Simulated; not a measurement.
# NbRu: a test of stability by relaxation

This session takes NbRu and sets out to relax the cell and disturb the structure and relax it again.

Computed with an electronic-structure code (DFT PBEsol, scalar-relativistic, plane waves, PAW, unless a step's input says otherwise).

**1. The structure to begin with**

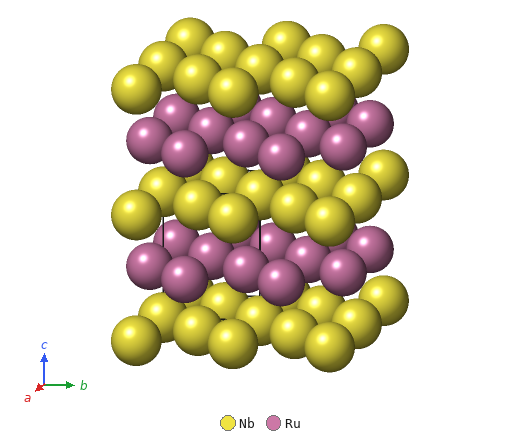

The starting structure, seen slightly off an axis (niobium yellow, ruthenium pink). 2×2×2 cells are drawn. Atoms on the faces are drawn again on the opposite ones. The cell drawn here is the conventional one.

Coordinates:

```
CELL_PARAMETERS angstrom
2.32893 -1.63712 0.00000
2.32893 1.63712 0.00000
-0.01449 0.00000 4.23709
ATOMIC_POSITIONS crystal
Nb 0.00000 0.00000 0.00000
Ru 0.50000 0.50000 0.50000
```

Source of the structure: the Materials Project (structure only).

**2. Probe: one point at the start**

The input, input.yaml:

```yaml
crystal:
  lattice:
    - [2.328933252, -1.637125, 0.0]
    - [2.328933252, 1.637125, 0.0]
    - [-0.0144865691, 0.0, 4.2370870204]
  atoms:
    - { symbol: Nb, position: [0.0, 0.0, 0.0] }
    - { symbol: Ru, position: [0.5, 0.5, 0.5] }
basis:
  ecutwfc: 420
kpoints:
  mp_grid: { grid: [6, 6, 4] }
hamiltonian:
  xc: pbesol
scf:
  occupations: { method: gaussian, width: 0.1 }
output:
  forces: true
  stress: true
  eigenvalues: true
```

Started as:

```console
> dft run input.yaml --threads 1 --pin off --max-ram 2560MiB --backend cpu --events-out ev --progress --plain --runs-dir out
```

Output, shortened:

```text
Warning: RAYON_NUM_THREADS=1 ignored (pool sized by the plan → 1); use --threads N
[...]
Pseudopotentials: kind: paw
Pseudopotential: Nb, paw, valence charge 13, recommended cutoff 420 eV (normal), Nb.paw
Pseudopotential: Ru, paw, valence charge 16, recommended cutoff 420 eV (normal), Ru.paw
Functional definition: PBEsol
[...]
Crystal: 2 atoms, lattice volume = 32.310 Å³
Basis set: ecut = 420 eV, 625 PW (Γ), exchange–correlation on 40×40×60 points (8 copies of the dense FFT grid, shifted against one another)
Bands: 19, of which v1, the nominal top of the filled ones, is band 15 counted from 1 (14 counted from 0)
Symmetry: 4 space group operations
Space group: C2/m (ITA 12), of the structure as read, at distance tolerance 3.2e-5 Å
[...]
SCF converged after 6 iterations
Free energy (F): -10312.001325 eV
[...]
E sigma→0 (E₀):  -10311.992092 eV
Entropy (-TS):   -0.018465 eV (-9.232 meV/atom)
Fermi energy:    19.803608 eV
[...]
--- Forces (eV/Å), atoms counted from 1 ---
  atom   1  Nb     0.00000000     0.00000000     0.00000000
  atom   2  Ru     0.00000000     0.00000000    -0.00000000
[...]
--- Stress (GPa, compression-positive) ---
       -9.804119       0.000000       0.214826
        0.000000      -9.284947      -0.000000
        0.214825      -0.000000      -9.982775
  P = ⅓ Tr σ = -9.6906 GPa (-96.906 kbar)
--- Band table (eV; the first three rows and the last of 47) ---
  k-point 0: bands = ["-52.7723", "-35.1133", "-22.8558", "-22.6935", "-22.4946", "-11.2364", "-10.7120", "-10.5339", "12.7847", "14.6447", "16.2937", "17.3452", "18.2144", "19.1982", "19.6008", "20.5321", "22.3869", "22.6083", "22.8256"]
[...]
```

Wall time 3 s (1 thread of Intel Xeon at 2.50GHz (Skylake/Cascade Lake), shared host); peak memory 0.34 GiB.

The probe gives pressure -9.7 GPa, largest force 0.00 eV/Å, gap on this mesh none (metal). Stress or forces are large, so a loose relaxation on a coarse mesh comes first.

**3. A loose first relaxation**

Changes to input.yaml since step 2:

```diff
@@ -11,3 +11,3 @@
 kpoints:
-  mp_grid: { grid: [6, 6, 4] }
+  mp_grid: { grid: [8, 8, 6] }
 hamiltonian:
@@ -20 +20,6 @@
   eigenvalues: true
+relax:
+  adjacent_minimum: "off"
+  f_tol: 0.05
+  max_steps: 80
+  cell: { stress_tol: 0.5 }
```

Started as:

```console
> dft run input.yaml --threads 1 --pin off --max-ram 2560MiB --backend cpu --events-out ev --progress --plain --runs-dir out
```

Output:

```text
Warning: RAYON_NUM_THREADS=1 ignored (pool sized by the plan → 1); use --threads N
Engine: dft, x86_64-unknown-linux-gnu
[... 4 set-up lines as earlier in the session ...]
  exchange = pbesol_x
  correlation = pbesol_c
Crystal: 2 atoms, lattice volume = 32.310 Å³
Basis set: ecut = 420 eV, 625 PW (Γ), exchange–correlation on 40×40×60 points (8 copies of the dense FFT grid, shifted against one another)
Bands: 19, of which v1, the nominal top of the filled ones, is band 15 counted from 1 (14 counted from 0)
[... 2 set-up lines as earlier in the session ...]
k-points: 114 of 384
Non-local potential: Nb, projectors of the file, l = 0: 3, l = 1: 2, l = 2: 2, l = 3: 1
Non-local potential: Ru, projectors of the file, l = 0: 3, l = 1: 2, l = 2: 2, l = 3: 1
PAW form: soft (Blöchl's): semilocal exchange-correlation on the pseudo side does not see the compensation charge
PAW frozen core: Nb, regenerated for the run's functional, and the local potential with it (the file was generated under x = pbe(κ = 0.804, μ = 0.2195149727645171), c = pbe(β = 0.06672455060314922))
PAW frozen core: Ru, regenerated for the run's functional, and the local potential with it (the file was generated under x = pbe(κ = 0.804, μ = 0.2195149727645171), c = pbe(β = 0.06672455060314922))
PAW one-centre angular grid: Nb, 590 points (default); XC on 64 Gauss nodes
PAW one-centre angular grid: Ru, 590 points (default); XC on 64 Gauss nodes
Initial density: superposition of atomic densities (neutral atoms: chi_scale 0, normalization atom), corrected by the library's trained network
Initial wavefunctions: pseudopotential atomic-orbital guess
Functional: x = pbesol(κ = 0.804, μ = 0.12345679012345678), c = pbesol(β = 0.046)
SCF iter   1: F=—  HF=-10312.045397 eV  |F-HF|=—  |Δ(HF+E_count)|=         —  Δρ=1.51e-2  dr2=1.18e-1  ethr=1.77e-3  ⟨swp⟩=4.9  Hψ=8891  notcnv=0
preconditioner: auto → none  [metal: Δε(μ)=0.005 eV  Ē_g=4.977 eV  σ=0.100 eV  W_gap=0.03  n_scr=6 (ndim 8)  ℏωp=23.6 eV  f_vac=0.000  D(μ)=1.66/eV (n_scr^D=18)  sad-step TF]
SCF iter   2: F=—  HF=-10312.038955 eV  |F-HF|=—  |Δ(HF+E_count)|=   6.44e-3  Δρ=9.84e-3  dr2=6.78e-2  ethr=4.06e-4  ⟨swp⟩=1.0  Hψ=3078  notcnv=0
SCF iter   3: F=—  HF=-10312.032364 eV  |F-HF|=—  |Δ(HF+E_count)|=   6.59e-3  Δρ=1.72e-3  dr2=1.02e-3  ethr=2.34e-4  ⟨swp⟩=1.0  Hψ=2139  notcnv=0
SCF iter   4: F=—  HF=-10312.032283 eV  |F-HF|=—  |Δ(HF+E_count)|=   8.12e-5  Δρ=4.51e-4  dr2=4.22e-5  ethr=3.51e-6  ⟨swp⟩=2.1  Hψ=3438  notcnv=0
SCF iter   5: F=—  HF=-10312.032280 eV  |F-HF|=—  |Δ(HF+E_count)|=   2.75e-6  Δρ=1.11e-4  dr2=2.95e-6  ethr=1.46e-7  ⟨swp⟩=2.0  Hψ=3626  notcnv=0
SCF iter   6: F=—  HF=-10312.032279 eV  |F-HF|=—  |Δ(HF+E_count)|=   8.01e-7  Δρ=2.56e-5  dr2=1.30e-7  ethr=1.02e-8  ⟨swp⟩=2.2  Hψ=3693  notcnv=0
SCF iter   7: F=-10312.032279 eV  HF=-10312.032279 eV  |F-HF|=1.89e-10  |Δ(HF+E_count)|=   2.21e-8  Δρ=4.12e-6  dr2=1.64e-9  ethr=3.45e-10  ⟨swp⟩=4.9  Hψ=7383  notcnv=0
SCF 1 converged in 7 iterations: F = -10312.032279 eV  dr2 = 1.64e-9
relax step   1: F+E_penalty+E_count = -10312.03227919 eV  Δ(F+E_penalty+E_count) = +0.000e0 eV  max|allowed force component| = 1.104e-29 eV/Å  Δτ_max = 0.0000 Å  P = -10.427 GPa  Ω = 32.310 Å³  (7 SCF iters, dr2 threshold 1.00e-7 eV, accepted)
Crystal: 2 atoms, lattice volume = 28.885 Å³
Basis set: ecut = 420 eV, 583 PW (Γ), exchange–correlation on 40×40×60 points (8 copies of the dense FFT grid, shifted against one another)
Initial density: handed on by an earlier stage of this run
Initial wavefunctions: those handed on with the density
iter 1 solved again at ethr=2.02e-3 eV; its pass at ethr=3.10e-3 eV (dr2=5.87e-1 eV) is discarded
SCF iter   1: F=—  HF=-10312.038452 eV  |F-HF|=—  |Δ(HF+E_count)|=         —  Δρ=2.99e-2  dr2=5.86e-1  ethr=2.02e-3  ⟨swp⟩=1.0  Hψ=12034  notcnv=0
preconditioner: auto → none  [metal: Δε(μ)=0.045 eV  Ē_g=5.607 eV  σ=0.100 eV  W_gap=0.25  n_scr=6 (ndim 8)  ℏωp=24.9 eV  f_vac=0.000  D(μ)=1.28/eV (n_scr^D=6)]
SCF iter   2: F=—  HF=-10311.987556 eV  |F-HF|=—  |Δ(HF+E_count)|=   5.09e-2  Δρ=1.05e-2  dr2=7.08e-2  ethr=2.02e-3  ⟨swp⟩=1.6  Hψ=2305  notcnv=0
SCF iter   3: F=—  HF=-10311.979937 eV  |F-HF|=—  |Δ(HF+E_count)|=   7.62e-3  Δρ=2.12e-3  dr2=2.30e-3  ethr=2.44e-4  ⟨swp⟩=1.1  Hψ=2357  notcnv=0
SCF iter   4: F=—  HF=-10311.979707 eV  |F-HF|=—  |Δ(HF+E_count)|=   2.30e-4  Δρ=5.05e-4  dr2=3.42e-5  ethr=7.93e-6  ⟨swp⟩=1.6  Hψ=2543  notcnv=0
SCF iter   5: F=—  HF=-10311.979710 eV  |F-HF|=—  |Δ(HF+E_count)|=   3.63e-6  Δρ=7.28e-5  dr2=9.71e-7  ethr=1.18e-7  ⟨swp⟩=2.0  Hψ=2751  notcnv=0
SCF iter   6: F=-10311.979710 eV  HF=-10311.979710 eV  |F-HF|=1.09e-8  |Δ(HF+E_count)|=   7.89e-8  Δρ=1.77e-5  dr2=3.54e-8  ethr=6.90e-10  ⟨swp⟩=5.5  Hψ=9616  notcnv=0
SCF 2 converged in 6 iterations: F = -10311.979710 eV  dr2 = 3.54e-8
relax step   2: F+E_penalty+E_count = -10311.97971019 eV  Δ(F+E_penalty+E_count) = +5.257e-2 eV  max|allowed force component| = 0.000e0 eV/Å  Δτ_max = 0.0000 Å  P = +18.289 GPa  Ω = 28.885 Å³  energy of the carried Pulay correction = +6.510e-4 eV  (6 SCF iters, dr2 threshold 2.00e-7 eV, rejected (line search))
Crystal: 2 atoms, lattice volume = 30.966 Å³
Basis set: ecut = 420 eV, 609 PW (Γ), exchange–correlation on 40×40×60 points (8 copies of the dense FFT grid, shifted against one another)
iter 1 solved again at ethr=1.03e-3 eV; its pass at ethr=3.10e-3 eV (dr2=2.99e-1 eV) is discarded
SCF iter   1: F=—  HF=-10312.109736 eV  |F-HF|=—  |Δ(HF+E_count)|=         —  Δρ=2.02e-2  dr2=3.00e-1  ethr=1.03e-3  ⟨swp⟩=1.0  Hψ=11539  notcnv=0
preconditioner: auto → none  [metal: Δε(μ)=0.050 eV  Ē_g=5.310 eV  σ=0.100 eV  W_gap=0.27  n_scr=6 (ndim 8)  ℏωp=24.1 eV  f_vac=0.000  D(μ)=2.12/eV (n_scr^D=22)]
SCF iter   2: F=—  HF=-10312.087226 eV  |F-HF|=—  |Δ(HF+E_count)|=   2.25e-2  Δρ=7.27e-3  dr2=3.53e-2  ethr=1.03e-3  ⟨swp⟩=1.1  Hψ=2178  notcnv=0
SCF iter   3: F=—  HF=-10312.083645 eV  |F-HF|=—  |Δ(HF+E_count)|=   3.58e-3  Δρ=1.89e-3  dr2=2.20e-3  ethr=1.22e-4  ⟨swp⟩=1.1  Hψ=2183  notcnv=0
SCF iter   4: F=—  HF=-10312.083446 eV  |F-HF|=—  |Δ(HF+E_count)|=   2.00e-4  Δρ=4.59e-4  dr2=3.35e-5  ethr=7.58e-6  ⟨swp⟩=1.1  Hψ=2198  notcnv=0
SCF iter   5: F=—  HF=-10312.083448 eV  |F-HF|=—  |Δ(HF+E_count)|=   2.81e-6  Δρ=6.47e-5  dr2=9.24e-7  ethr=1.15e-7  ⟨swp⟩=2.1  Hψ=3540  notcnv=0
SCF iter   6: F=—  HF=-10312.083449 eV  |F-HF|=—  |Δ(HF+E_count)|=   2.77e-7  Δρ=1.81e-5  dr2=5.47e-8  ethr=3.19e-9  ⟨swp⟩=2.1  Hψ=2972  notcnv=0
SCF iter   7: F=—  HF=-10312.083449 eV  |F-HF|=—  |Δ(HF+E_count)|=  8.02e-10  Δρ=3.55e-6  dr2=2.01e-9  ethr=1.89e-10  ⟨swp⟩=2.6  Hψ=3858  notcnv=0
SCF iter   8: F=-10312.083449 eV  HF=-10312.083449 eV  |F-HF|=1.82e-12  |Δ(HF+E_count)|=  2.47e-10  Δρ=4.46e-7  dr2=1.09e-11  ethr=6.90e-12  ⟨swp⟩=4.0  Hψ=7264  notcnv=0
SCF 3 converged in 8 iterations: F = -10312.083449 eV  dr2 = 1.09e-11
relax step   3: F+E_penalty+E_count = -10312.08344862 eV  Δ(F+E_penalty+E_count) = -5.117e-2 eV  max|allowed force component| = 0.000e0 eV/Å  Δτ_max = 0.0000 Å  P = -1.174 GPa  Ω = 30.966 Å³  energy of the carried Pulay correction = +2.472e-4 eV  (8 SCF iters, accepted)
Crystal: 2 atoms, lattice volume = 30.788 Å³
iter 1 solved again at ethr=9.92e-6 eV; its pass at ethr=3.10e-3 eV (dr2=2.88e-3 eV) is discarded
SCF iter   1: F=—  HF=-10312.084549 eV  |F-HF|=—  |Δ(HF+E_count)|=         —  Δρ=1.99e-3  dr2=2.83e-3  ethr=9.92e-6  ⟨swp⟩=2.7  Hψ=11266  notcnv=0
preconditioner: auto → none  [metal: Δε(μ)=0.015 eV  Ē_g=5.278 eV  σ=0.100 eV  W_gap=0.09  n_scr=6 (ndim 8)  ℏωp=24.1 eV  f_vac=0.000  D(μ)=1.62/eV (n_scr^D=18)]
SCF iter   2: F=—  HF=-10312.084320 eV  |F-HF|=—  |Δ(HF+E_count)|=   2.29e-4  Δρ=6.55e-4  dr2=2.92e-4  ethr=9.76e-6  ⟨swp⟩=1.0  Hψ=2166  notcnv=0
SCF iter   3: F=—  HF=-10312.084286 eV  |F-HF|=—  |Δ(HF+E_count)|=   3.48e-5  Δρ=1.99e-4  dr2=2.32e-5  ethr=1.01e-6  ⟨swp⟩=1.0  Hψ=2167  notcnv=0
SCF iter   4: F=—  HF=-10312.084289 eV  |F-HF|=—  |Δ(HF+E_count)|=   3.05e-6  Δρ=4.87e-5  dr2=3.97e-7  ethr=7.99e-8  ⟨swp⟩=1.3  Hψ=2382  notcnv=0
iter 5 did not close the SCF: its close was put off for the readings that it lacked (scf_convergence_deferred on its scf_iter line)
SCF iter   5: F=-10312.084289 eV  HF=-10312.084289 eV  |F-HF|=2.11e-8  |Δ(HF+E_count)|=   1.29e-7  Δρ=1.22e-5  dr2=3.00e-8  ethr=1.37e-9  ⟨swp⟩=2.0  Hψ=3825  notcnv=0
SCF iter   6: F=-10312.084289 eV  HF=-10312.084289 eV  |F-HF|=2.09e-9  |Δ(HF+E_count)|=   8.06e-9  Δρ=3.73e-6  dr2=2.99e-9  ethr=1.03e-10  ⟨swp⟩=2.1  Hψ=6677  notcnv=0
SCF 4 converged in 6 iterations: F = -10312.084289 eV  dr2 = 2.99e-9
relax step   4: F+E_penalty+E_count = -10312.08428852 eV  Δ(F+E_penalty+E_count) = -8.399e-4 eV  max|allowed force component| = 8.835e-29 eV/Å  Δτ_max = 0.0000 Å  P = +0.172 GPa  Ω = 30.788 Å³  energy of the carried Pulay correction = +2.797e-4 eV  (6 SCF iters, dr2 threshold 2.00e-7 eV, accepted)
Initial wavefunctions: pseudopotential atomic-orbital guess (no wavefunctions were taken with the density)
iter 1 solved again at ethr=4.02e-8 eV; its pass at ethr=3.10e-3 eV (dr2=1.17e-5 eV) is discarded
SCF iter   1: F=—  HF=-10312.083972 eV  |F-HF|=—  |Δ(HF+E_count)|=         —  Δρ=8.61e-5  dr2=3.26e-7  ethr=4.02e-8  ⟨swp⟩=3.0  Hψ=15475  notcnv=0
preconditioner: auto → none  [metal: Δε(μ)=0.004 eV  Ē_g=5.283 eV  σ=0.100 eV  W_gap=0.03  n_scr=6 (ndim 8)  ℏωp=24.1 eV  f_vac=0.000  D(μ)=1.66/eV (n_scr^D=18)]
SCF iter   2: F=—  HF=-10312.083978 eV  |F-HF|=—  |Δ(HF+E_count)|=   5.77e-6  Δρ=4.04e-5  dr2=6.13e-8  ethr=1.12e-9  ⟨swp⟩=2.3  Hψ=3779  notcnv=0
SCF iter   3: F=—  HF=-10312.083978 eV  |F-HF|=—  |Δ(HF+E_count)|=   3.44e-8  Δρ=5.39e-6  dr2=2.58e-9  ethr=2.11e-10  ⟨swp⟩=2.4  Hψ=3604  notcnv=0
iter 4 did not close the SCF: its close was put off for the readings that it lacked (scf_convergence_deferred on its scf_iter line)
SCF iter   4: F=-10312.083978 eV  HF=-10312.083978 eV  |F-HF|=2.18e-11  |Δ(HF+E_count)|=  5.24e-10  Δρ=1.12e-6  dr2=1.12e-10  ethr=8.89e-12  ⟨swp⟩=2.0  Hψ=3741  notcnv=0
iter 5 did not close the SCF: its close was put off for the readings that it lacked (scf_convergence_deferred on its scf_iter line)
SCF iter   5: F=-10312.083978 eV  HF=-10312.083978 eV  |F-HF|=1.82e-12  |Δ(HF+E_count)|=  4.91e-11  Δρ=1.98e-7  dr2=8.39e-12  ethr=1.00e-12  ⟨swp⟩=1.0  Hψ=2166  notcnv=0
SCF iter   6: F=-10312.083978 eV  HF=-10312.083978 eV  |F-HF|=3.64e-12  |Δ(HF+E_count)|=  1.82e-12  Δρ=3.16e-8  dr2=2.51e-13  ethr=1.00e-12  ⟨swp⟩=2.0  Hψ=5194  notcnv=0
SCF 5 converged in 6 iterations: F = -10312.083978 eV  dr2 = 2.51e-13
relax step   5: F+E_penalty+E_count = -10312.08397812 eV  Δ(F+E_penalty+E_count) = +3.104e-4 eV  max|allowed force component| = 1.136e-28 eV/Å  Δτ_max = 0.0000 Å  P = +0.181 GPa  Ω = 30.788 Å³  stress off target by 3.93e-1 GPa  SCF on the basis re-selected at this cell (its energy is not comparable with the rows above)  (6 SCF iters)
basis re-selected at this cell: Δ(F+E_penalty+E_count) = +3.104e-4 eV, ΔP = +0.009 GPa vs the last step (what re-selecting the basis moved, of the pressure what is left beyond the Pulay correction that the steps carried, after the strain that the cell walked since its last selection, with what the two solves' SCF thresholds leave and, on support functions, any second-order correction that the steps lacked; it is no measure of the basis error at this ecutwfc). This SCF's stress stands 3.93e-1 GPa from its target on what of the cell is left free (relax.cell.stress_tol is 5.00e-1 GPa) and its largest allowed force component is 1.14e-28 eV/Å (relax.f_tol is 5.00e-2 eV/Å): within both
SCF converged after 6 iterations
Free energy (F): -10312.083978 eV
Harris-Foulkes:  -10312.083978 eV  (|F-HF|=3.64e-12)
Internal energy: -10312.075692 eV  (E = F + TS)
E sigma→0 (E₀):  -10312.079835 eV
Entropy (-TS):   -0.008286 eV (-4.143 meV/atom)
Fermi energy:    20.986364 eV
--- Per-component energies (eV) ---
  E_band       = -124.576039
  E_kinetic    = 911.843004
  E_local      = -2037.745860  (includes V_loc(G=0)·N_el)
  E_nonlocal   = 466.590611
  E_hartree    = 659.515802
  E_xc         = -364.824603
  E_vxc        = -452.318782  (∫ρ·V_xc dr)
  E_paw        = -6417.578280  (= ΣΔE_a)
  E_vpaw       = -331.976418  (= ΣTr[D̂ρ^β])
  E_aug_tail   = -0.000182  (compensation charges beyond the density's cutoff)
  E_ewald      = -3530.318189
  E_core_change = 0.442005  (= ΣΔE_core)
  E_smearing   = -0.008286  (= −TS)
  E_closure    = 0.000000  (closes the sum)
  Σ components = -10312.083978   (vs F -10312.083978, Δ=0.00e0)
--- Forces (eV/Å), atoms counted from 1 ---
  atom   1  Nb     0.00000000     0.00000000     0.00000000
  atom   2  Ru    -0.00000000     0.00000000    -0.00000000
  max |Σ_I F_I| component: 1.77e-28 eV/Å
--- Stress (GPa, compression-positive) ---
        0.063131       0.000000      -0.006365
        0.000000       0.088257      -0.000000
       -0.006365      -0.000000       0.392446
  P = ⅓ Tr σ = 0.1813 GPa (1.813 kbar)
--- Band table (eV; the first three rows and the last of 114) ---
  k-point 0: bands = ["-51.6786", "-33.8424", "-21.7775", "-21.5904", "-21.3567", "-10.0144", "-9.3662", "-9.1249", "13.7611", "15.5144", "17.2013", "18.4323", "19.3056", "20.2677", "20.7826", "21.6992", "23.6185", "23.9612", "24.2392"]
  k-point 1: bands = ["-51.6785", "-33.8443", "-21.7682", "-21.5897", "-21.3566", "-10.0395", "-9.3710", "-9.1246", "14.1006", "15.6802", "17.3070", "18.7187", "19.3953", "20.0754", "20.7445", "21.1812", "22.9423", "23.7653", "24.1465"]
  k-point 2: bands = ["-51.6783", "-33.8480", "-21.7496", "-21.5883", "-21.3566", "-10.0896", "-9.3806", "-9.1242", "14.9739", "16.0503", "17.5674", "19.4726", "19.5173", "19.6491", "20.1461", "20.6700", "21.6006", "23.3761", "23.9639"]
  k-point 113: bands = ["-51.6051", "-33.5671", "-21.8420", "-21.7886", "-21.6661", "-10.5555", "-9.9632", "-9.8290", "16.5837", "17.1703", "17.3461", "17.8909", "18.9309", "19.8610", "20.9348", "22.3973", "22.6180", "26.8308", "28.7601"]
--- Relaxed structure (4 steps of the walk, 3 accepted, 1 SCFs on fresh bases) ---
  F+E_penalty+E_count = -10312.08397812 eV   max|allowed force component| = 1.136e-28 eV/Å   (the final SCF, on the basis selected at the relaxed cell)
  cell:  # Å, volume = 30.7879 Å³
    - [2.2799157853635394, -1.607615666234951, 0.00395559708957426]
    - [2.2799157853635394, 1.607615666234951, 0.003955597089574253]
    - [-0.0069851501612217875, -8.237901546929366e-18, 4.199986810062934]
  atoms:
    - { symbol: Nb, position: [1.1044387541882156e-39, 1.1044387541882158e-39, 3.551101881571655e-37] }
    - { symbol: Ru, position: [0.5, 0.5, 0.4999999999999999] }
```

Run time: 38 s. Hardware: 1 thread of Intel Xeon at 2.50GHz (Skylake/Cascade Lake), shared host; peak memory 0.4 GiB.

Relaxation path:

| step | E - E(step 1) (eV/cell) | largest force component (eV/Å) | pressure (GPa) | volume (Å³) |
| --- | --- | --- | --- | --- |
| 1 | 0.0000 | 0.0000 | -10.43 | 32.31 |
| 2 | 0.0526 | 0.0000 | 18.29 | 28.89 |
| 3 | -0.0512 | 0.0000 | -1.17 | 30.97 |
| 4 | -0.0520 | 0.0000 | 0.17 | 30.79 |
| 5 | -0.0517 | 0.0000 | 0.18 | 30.79 |

Step 1 is the start. Step 5 repeats the geometry before it on a plane-wave basis chosen anew for that cell, so its energy need not be comparable with the rows above. Step 2 was tried and not accepted.

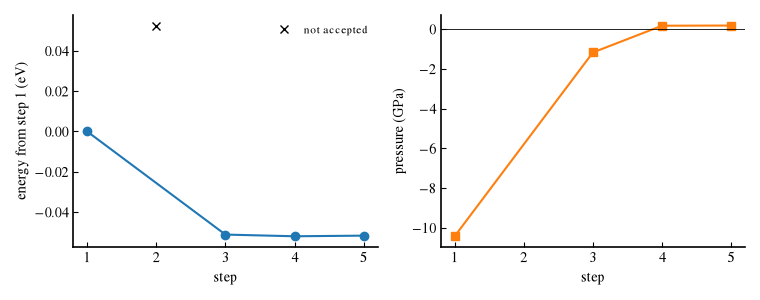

Energy and pressure along the relaxation.

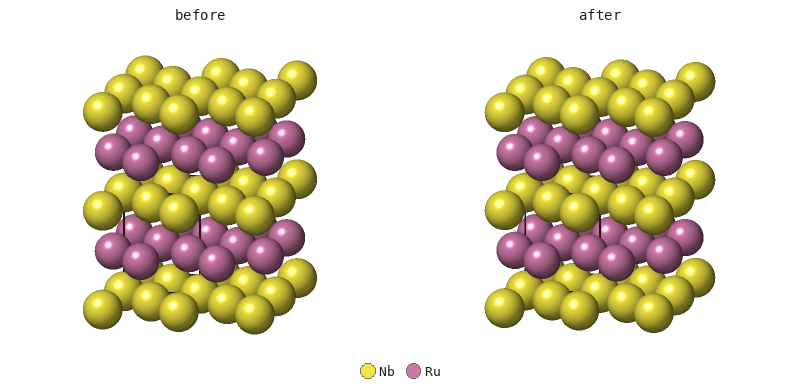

Before and after, at one scale. The change is too small to see at this scale.

Lengths and angles in the start's conventional setting:

|  | before | after | change |
| --- | --- | --- | --- |
| a (Å) | 4.658 | 4.560 | -2.1 % |
| b (Å) | 3.274 | 3.215 | -1.8 % |
| c (Å) | 4.237 | 4.200 | -0.9 % |
| β (°) | 90.20 | 90.00 | -0.2 % |
| volume (Å³/atom) | 16.15 | 15.39 | -4.7 % |
| shortest distance (Å) | 2.677 | 2.645 | -1.2 % |
| space group (0.01 Å) | C2/m | Cmmm | changed |

(Part 1 of 3 ends here.)
